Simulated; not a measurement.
# Charge states of V_O in Li₂O

An O vacancy (V_O) in Li₂O (Fm3̄m), in a supercell of 81 atoms, by HSE06. Zero on the horizontal axis is the valence edge.

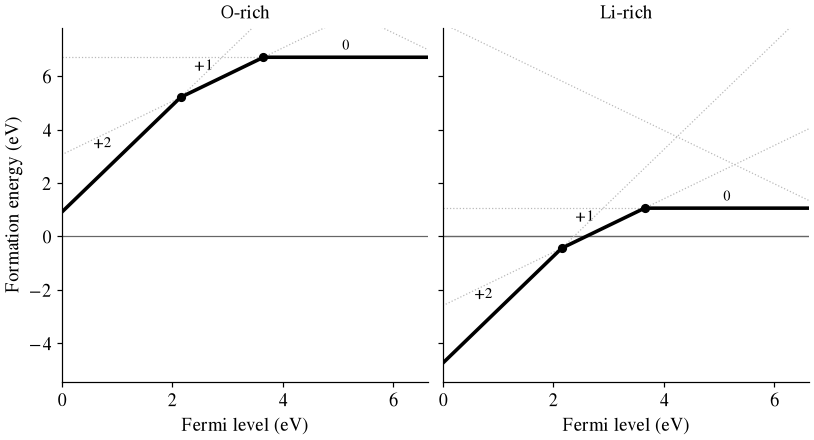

As the Fermi level rises through the gap, the lowest state goes +2 → +1 → 0. The transition levels are ε(+2/+1) = 2.15 eV and ε(+1/0) = 3.65 eV above the valence edge. Going from O-rich to Li-rich conditions lowers all formation energies by 5.65 eV and leaves the transition levels where they are. Dotted lines continue the other charge states. Under Li-rich conditions the energy falls below zero for some positions of the Fermi level, where the crystal would take up the defect by itself. Compounds other than the host aren't considered in these limits. Charge states from +2 to −1 were run. Charged states carry corrections for the periodic images and the potential's zero, of up to 1.04 eV. The gap is 6.64 eV in HSE06; for gaps this wide it too falls short as a rule.

Values given without a source come from calculations.

Wall times in the study that this comes from, which may hold more runs than are used here, all on 4 threads of Arm Neoverse V1, shared host:

| run | level | formula | atoms | charge | k-mesh | cutoff | runs | wall time |
| --- | --- | --- | --- | --- | --- | --- | --- | --- |
| relaxation of atoms, from a saved state | HSE06, spin-polarised | Li27O13 | 80 | -1 | 1×1×1 | 420 eV | 1 | 29 min |
| relaxation of atoms, from a saved state | HSE06 | Li27O13 | 80 | 0 | 1×1×1 | 420 eV | 1 | 62 s |
| relaxation of atoms, from a saved state | HSE06, spin-polarised | Li27O13 | 80 | +1 | 1×1×1 | 420 eV | 1 | 2.3 min |
| relaxation of atoms, from a saved state | HSE06 | Li27O13 | 80 | +2 | 1×1×1 | 420 eV | 1 | 1.7 min |
| SCF and fields at the nuclei, from a saved state | HSE06, spin-polarised | Li27O13 | 80 | -1 | 1×1×1 | 420 eV | 1 | 2.1 min |
| SCF, from a saved state | HSE06 | Li27O13 | 80 | 0 | 1×1×1 | 420 eV | 2 | 46 s to 2.7 min each |
| SCF and fields at the nuclei, from a saved state | HSE06, spin-polarised | Li27O13 | 80 | +1 | 1×1×1 | 420 eV | 1 | 1.9 min |
| SCF, from a saved state | HSE06 | Li27O13 | 80 | +2 | 1×1×1 | 420 eV | 2 | 47 s to 2.7 min each |
| SCF and bands | HSE06 | Li2O | 3 | 0 | 3×3×3 | 420 eV | 2 | 20 s to 4.9 min each |
| SCF, from a saved state | HSE06, spin-polarised | Li27O13 | 80 | -1 | 1×1×1 | 420 eV | 1 | 6.2 min |
| SCF, from a saved state | HSE06, spin-polarised | Li27O13 | 80 | +1 | 1×1×1 | 420 eV | 1 | 6.1 min |
| place-levels (post-processing) | HSE06 | Li27O13 | 80 | 0 | – | – | 1 | 0.27 s |

Each time is that of one step. Some steps read the files of earlier runs, which need not all be listed here.
